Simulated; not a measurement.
# F2GaH6NSi2: one molecule under many settings, part 2 of 2

Gaussian basis; the settings change from run to run. The steps go on from the part before.

**6. r2SCAN50/def2-SVPD**

Options: coordinates scaled by 0.96, D4 dispersion.

in.yaml reads:

```yaml
crystal:
  periodic: [false, false, false]
  atoms:
    - {symbol: F, position_ang: [-2.947300, 0.554419, 0.447817]}
    - {symbol: Ga, position_ang: [-1.763971, -0.543980, 0.022101]}
    - {symbol: F, position_ang: [-2.303620, -2.073538, -0.353449]}
    - {symbol: N, position_ang: [-0.100128, -0.041106, -0.002842]}
    - {symbol: Si, position_ang: [1.117735, -1.115174, -0.410902]}
    - {symbol: Si, position_ang: [0.299036, 1.539257, 0.389504]}
    - {symbol: H, position_ang: [1.819027, -0.659396, -1.566805]}
    - {symbol: H, position_ang: [0.520770, -2.380864, -0.677268]}
    - {symbol: H, position_ang: [2.052116, -1.237975, 0.660465]}
    - {symbol: H, position_ang: [1.713064, 1.652585, 0.228999]}
    - {symbol: H, position_ang: [-0.051101, 1.842062, 1.737594]}
    - {symbol: H, position_ang: [-0.355628, 2.463720, -0.475225]}
basis:
  gaussian: {orbitals: def2-SVPD}
hamiltonian: {xc: {name: r2SCAN50}, dispersion: d4}
output: {forces: true}
```

On the command line:

```sh
dft run in.yaml --threads 4 --pin off --events-out ev --progress --plain --max-ram 11315MiB
```

Standard output:

```text
Functional definition: r2SCAN50
  name "r2SCAN50"
  cite "Bursch, Neugebauer, Ehlert & Grimme, J. Chem. Phys. 156, 134105 (2022) doi:10.1063/5.0086040"
  cite "Furness, Kaplan, Ning, Perdew & Sun, J. Phys. Chem. Lett. 11, 8208 (2020) doi:10.1021/acs.jpclett.0c02405"
  cite "Furness, Kaplan, Ning, Perdew & Sun, J. Phys. Chem. Lett. 11, 9248 (2020) doi:10.1021/acs.jpclett.0c03077"
  parent r2scan
  parameter a = 0.5
  parameter k0 = 0.174
  parameter k1 = 0.065
  parameter a1 = 4.9479
  exchange = (1 - a)*r2scan_x(k0 = k0, k1 = k1, a1 = a1) + a*exact_x
  correlation = r2scan_c
1931 factors; integrals over basis functions are off by at most 6.7e-4 eV
mean field evaluation 1: about -75126.9241 eV, gradient 6.1e1 eV
mean field evaluation 2: about -75125.1955 eV, gradient 6.9e1 eV
mean field evaluation 4: about -75133.1042 eV, gradient 1.9e0 eV
mean field evaluation 8: about -75133.1753 eV, gradient 1.7e-1 eV
mean field evaluation 16: about -75133.1754 eV, gradient 2.2e-5 eV
mean field -75133.17538847 eV, -2761.0932684311 hartree, gradient 2.3e-5 eV, S^2 0.000000; 0 other end points of the search recorded, 0 dependent functions left out
the calculation of the forces begins
reference -75133.17540054 eV, -2761.0932688743 hartree; 45, 45 occupied and 155, 155 virtual orbitals, 1931 factors
Total energy: -75133.29264859 eV, -2761.0975776609 hartree
Atom 0 at    -2.947300     0.554419     0.447817 Å, force    -1.521782     1.439301     0.555705 eV/Å
Atom 1 at    -1.763971    -0.543980     0.022101 Å, force     0.337849     0.023614    -0.027505 eV/Å
Atom 2 at    -2.303620    -2.073538    -0.353449 Å, force    -0.715182    -2.030383    -0.498469 eV/Å
Atom 3 at    -0.100128    -0.041106    -0.002842 Å, force    -0.637728    -0.204582     0.004150 eV/Å
Atom 4 at     1.117735    -1.115174    -0.410902 Å, force     0.897154    -0.775552    -0.298178 eV/Å
Atom 5 at     0.299036     1.539257     0.389504 Å, force     0.263817     1.151919     0.288942 eV/Å
Atom 6 at     1.819027    -0.659396    -1.566805 Å, force     0.633440     0.360731    -0.994000 eV/Å
Atom 7 at     0.520770    -2.380864    -0.677268 Å, force    -0.464526    -1.127010    -0.244033 eV/Å
Atom 8 at     2.052116    -1.237975     0.660465 Å, force     0.832284    -0.131198     0.900481 eV/Å
Atom 9 at     1.713064     1.652585     0.228999 Å, force     1.220942     0.163430    -0.120108 eV/Å
Atom 10 at    -0.051101     1.842062     1.737594 Å, force    -0.293609     0.297624     1.162304 eV/Å
Atom 11 at    -0.355628     2.463720    -0.475225 Å, force    -0.552660     0.832105    -0.729289 eV/Å
Dipole moment:     0.409032     0.097504    -0.013774 e Å
```

It took 9.5 s on 4 threads of Arm Neoverse V1, shared host; peak memory 0.77 GiB.

Largest force 2.210 eV/Å, dipole 2.02 D.

**7. BHLYP/ANO-RCC-VTZP**

This run has coordinates scaled by 0.92, D3(BJ) dispersion, the search for lower states set to light.

in.yaml reads:

```yaml
crystal:
  periodic: [false, false, false]
  atoms:
    - {symbol: F, position_ang: [-2.824495, 0.531318, 0.429158]}
    - {symbol: Ga, position_ang: [-1.690472, -0.521314, 0.021180]}
    - {symbol: F, position_ang: [-2.207636, -1.987141, -0.338722]}
    - {symbol: N, position_ang: [-0.095956, -0.039394, -0.002723]}
    - {symbol: Si, position_ang: [1.071162, -1.068708, -0.393781]}
    - {symbol: Si, position_ang: [0.286576, 1.475121, 0.373275]}
    - {symbol: H, position_ang: [1.743234, -0.631922, -1.501521]}
    - {symbol: H, position_ang: [0.499071, -2.281661, -0.649049]}
    - {symbol: H, position_ang: [1.966611, -1.186393, 0.632946]}
    - {symbol: H, position_ang: [1.641686, 1.583728, 0.219457]}
    - {symbol: H, position_ang: [-0.048972, 1.765309, 1.665194]}
    - {symbol: H, position_ang: [-0.340810, 2.361065, -0.455424]}
basis:
  gaussian: {orbitals: ANO-RCC-VTZP}
hamiltonian: {xc: {name: BHLYP}, dispersion: d3bj}
scf: {lower_state_search: light}
```

Launched as before.

Standard output:

```text
Functional definition: BHLYP
  name "BHLYP"
  cite "Becke, J. Chem. Phys. 98, 1372 (1993) doi:10.1063/1.464304"
  cite "Becke, Phys. Rev. A 38, 3098 (1988) doi:10.1103/PhysRevA.38.3098"
  cite "Lee, Yang & Parr, Phys. Rev. B 37, 785 (1988) doi:10.1103/PhysRevB.37.785"
  parameter a = 0.5
  exchange = (1 - a)*b88_x + a*exact_x
  correlation = lyp_c
2474 factors; their error is unknown
mean field evaluation 1: about -75703.2019 eV, gradient 7.4e1 eV
mean field evaluation 2: about -75699.7231 eV, gradient 8.7e1 eV
mean field evaluation 4: about -75711.7746 eV, gradient 4.2e0 eV
mean field evaluation 8: about -75711.7908 eV, gradient 9.7e-2 eV
mean field evaluation 16: about -75712.7546 eV, gradient 1.7e-4 eV
mean field -75712.75463793 eV, -2782.3924129957 hartree, gradient 3.8e-5 eV, S^2 0.000000; 0 other end points of the search recorded, 0 dependent functions left out
reference -75712.75488747 eV, -2782.3924221661 hartree; 45, 45 occupied and 240, 240 virtual orbitals, 2474 factors
Total energy: -75713.29224347 eV, -2782.4121696350 hartree
Relativity: scalar
```

It took 13 s on 4 threads of Arm Neoverse V1, shared host; peak memory 1.2 GiB.

**8. PBE/def2-TZVPD**

Set apart from the defaults: unrestricted orbitals, D3(BJ) dispersion, high accuracy.

in.yaml reads:

```yaml
crystal:
  periodic: [false, false, false]
  atoms:
    - {symbol: F, position_ang: [-3.070104, 0.577520, 0.466476]}
    - {symbol: Ga, position_ang: [-1.837470, -0.566645, 0.023022]}
    - {symbol: F, position_ang: [-2.399604, -2.159936, -0.368176]}
    - {symbol: N, position_ang: [-0.104300, -0.042819, -0.002960]}
    - {symbol: Si, position_ang: [1.164307, -1.161639, -0.428023]}
    - {symbol: Si, position_ang: [0.311496, 1.603392, 0.405734]}
    - {symbol: H, position_ang: [1.894820, -0.686871, -1.632088]}
    - {symbol: H, position_ang: [0.542469, -2.480066, -0.705488]}
    - {symbol: H, position_ang: [2.137621, -1.289557, 0.687984]}
    - {symbol: H, position_ang: [1.784441, 1.721443, 0.238540]}
    - {symbol: H, position_ang: [-0.053230, 1.918814, 1.809993]}
    - {symbol: H, position_ang: [-0.370446, 2.566375, -0.495026]}
basis:
  gaussian: {orbitals: def2-TZVPD}
magnetization: {spin_polarized: true, initial_magnetization: 0}
hamiltonian: {xc: {name: PBE}, dispersion: d3bj}
accuracy: high
output: {forces: true}
```

Same command.

Standard output:

```text
Functional definition: PBE
  name "PBE"
  cite "Perdew, Burke & Ernzerhof, Phys. Rev. Lett. 77, 3865 (1996) doi:10.1103/PhysRevLett.77.3865"
  parent pbe
  parameter kappa = 0.804
  parameter beta = 0.06672455060314922
  exchange = pbe_x(kappa = kappa, mu = beta*pi^2/3)
  correlation = pbe_c(beta = beta)
5165 factors; integrals over basis functions are off by at most 5.6e-9 eV
mean field evaluation 1: about -75122.5897 eV, gradient 7.0e1 eV
mean field evaluation 2: about -75045.9622 eV, gradient 1.4e2 eV
mean field evaluation 4: about -75137.2552 eV, gradient 2.1e1 eV
mean field evaluation 8: about -75138.8696 eV, gradient 3.7e-1 eV
mean field evaluation 16: about -75138.8700 eV, gradient 5.6e-5 eV
mean field -75138.86999673 eV, -2761.3025414243 hartree, gradient 2.1e-8 eV, S^2 0.000000; 0 other end points of the search recorded, 0 dependent functions left out
the calculation of the forces begins
reference -75138.87000309 eV, -2761.3025416583 hartree; 45, 45 occupied and 266, 266 virtual orbitals, 5165 factors
Total energy: -75139.17144077 eV, -2761.3136192888 hartree
Atom 0 at    -3.070104     0.577520     0.466476 Å, force    -0.445339     0.409776     0.159088 eV/Å
Atom 1 at    -1.837470    -0.566645     0.023022 Å, force     0.259833     0.049090    -0.011370 eV/Å
Atom 2 at    -2.399604    -2.159936    -0.368176 Å, force    -0.206971    -0.576993    -0.141346 eV/Å
Atom 3 at    -0.104300    -0.042819    -0.002960 Å, force     0.040176     0.009867    -0.002827 eV/Å
Atom 4 at     1.164307    -1.161639    -0.428023 Å, force     0.148997    -0.154266    -0.055673 eV/Å
Atom 5 at     0.311496     1.603392     0.405734 Å, force     0.027524     0.210069     0.054294 eV/Å
Atom 6 at     1.894820    -0.686871    -1.632088 Å, force     0.081924     0.055612    -0.132836 eV/Å
Atom 7 at     0.542469    -2.480066    -0.705488 Å, force    -0.063856    -0.141933    -0.030165 eV/Å
Atom 8 at     2.137621    -1.289557     0.687984 Å, force     0.108647    -0.011234     0.124083 eV/Å
Atom 9 at     1.784441     1.721443     0.238540 Å, force     0.158209     0.004022    -0.020165 eV/Å
Atom 10 at    -0.053230     1.918814     1.809993 Å, force    -0.037246     0.037043     0.156272 eV/Å
Atom 11 at    -0.370446     2.566375    -0.495026 Å, force    -0.071897     0.108946    -0.099356 eV/Å
Dipole moment:     0.437940     0.108266    -0.013823 e Å
```

Wall time 43 s (4 threads of Arm Neoverse V1, shared host); peak memory 3 GiB.

Largest force 0.629 eV/Å, dipole 2.17 D, ⟨S²⟩ 0.000.

**9. CCSD/def2-mTZVP**

Options: correlated electrons set to all.

in.yaml, as its differences from that of step 8:

```diff
@@ -16,6 +16,4 @@
 basis:
-  gaussian: {orbitals: def2-TZVPD}
-magnetization: {spin_polarized: true, initial_magnetization: 0}
-hamiltonian: {xc: {name: PBE}, dispersion: d3bj}
-accuracy: high
-output: {forces: true}
+  gaussian: {orbitals: def2-mTZVP}
+hamiltonian: {xc: {name: HF}}
+correlation: {method: ccsd, electrons: all}
```

The command is unchanged.

Standard output:

```text
Functional definition: HF
  name "HF"
  cite "Fock, Z. Phys. 61, 126 (1930) doi:10.1007/BF01340294"
  parent pbe
  exchange = exact_x
  correlation = 0
1358 factors; integrals over basis functions are off by at most 1.1e-3 eV
mean field evaluation 1: about -75048.6634 eV, gradient 5.2e1 eV
mean field evaluation 2: about -75048.7277 eV, gradient 5.2e1 eV
mean field evaluation 4: about -75054.0227 eV, gradient 3.9e0 eV
mean field evaluation 8: about -75054.0794 eV, gradient 3.2e-1 eV
mean field evaluation 16: about -75053.9300 eV, gradient 3.9e0 eV
mean field -75054.07976517 eV, -2758.1865578877 hartree, gradient 4.5e-6 eV, S^2 0.000000; 0 other end points of the search recorded, 0 dependent functions left out
reference -75054.07976517 eV, -2758.1865578877 hartree; 45, 45 occupied and 110, 110 virtual orbitals, 1358 factors
second order -32.04921525 eV of doubles, -0.00000000 eV of singles
cycle   1  -30.93550516 eV  change     1.1e0 eV  update   1.6e-1
cycle   2  -32.04400997 eV  change    -1.1e0 eV  update   5.0e-2
cycle   3  -32.25468076 eV  change   -2.1e-1 eV  update   2.4e-2
cycle   4  -32.22725764 eV  change    2.7e-2 eV  update   5.0e-3
cycle   5  -32.22344345 eV  change    3.8e-3 eV  update   2.1e-3
cycle   6  -32.22442843 eV  change   -9.8e-4 eV  update   6.4e-4
cycle   7  -32.22436136 eV  change    6.7e-5 eV  update   2.2e-4
cycle   8  -32.22409720 eV  change    2.6e-4 eV  update   7.9e-5
cycle   9  -32.22409061 eV  change    6.6e-6 eV  update   3.2e-5
Total energy: -75086.30385578 eV, -2759.3707713752 hartree
```

It took 65 s on 4 threads of Arm Neoverse V1, shared host; peak memory 2.8 GiB.

T1 0.011.

**10. The runs in one table**

```csv
level,charge,multiplicity,geometry,functions,energy (eV),time
MP2/cc-pVTZ,0,1,relaxed,285,-75086.508,6.5 s
B97/cc-pVTZ-DK,0,1,"shaken, point charge",285,-75710.372,16 s
B3LYP/def2-TZVP,0,1,relaxed,251,-75165.448,4.4 s
PBE0/aug-cc-pVTZ,0,1,scaled,435,-75139.233,23 s
r2SCAN50/def2-SVPD,0,1,scaled,200,-75133.293,9.5 s
BHLYP/ANO-RCC-VTZP,0,1,scaled,285,-75713.292,13 s
PBE/def2-TZVPD,0,1,relaxed,311,-75139.171,43 s
CCSD/def2-mTZVP,0,1,relaxed,155,-75086.304,65 s
```

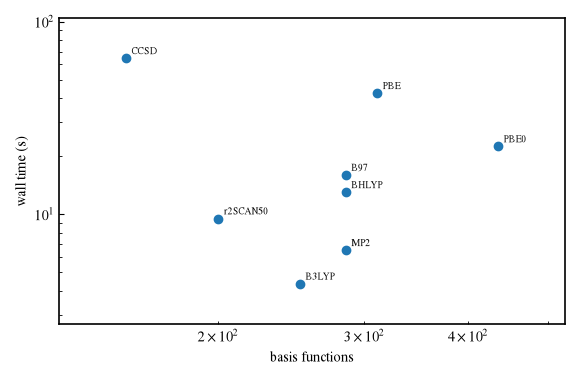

Wall time against the number of basis functions (shared host).

**11. Summary of results**

The summary covers parts 1 to 2.

| quantity | value |
| --- | --- |
| runs | 8 |
| quickest | B3LYP/def2-TZVP, 4.4 s |
| slowest | CCSD/def2-mTZVP, 65 s |
| spread of total energies, same state and geometry | 79.1 eV |

Run time spans a factor of 15, from B3LYP/def2-TZVP to CCSD/def2-mTZVP. The jobs differ in tasks and options as well as level. The totals spread over 79 eV; they can't be compared across methods or bases. At the PBE0-D4/def2-TZVP geometry and in the same state, runs without warnings or point charges leave forces up to 0.63 eV/Å (PBE/def2-TZVPD), against 3.5 eV/Å where the atoms were moved.
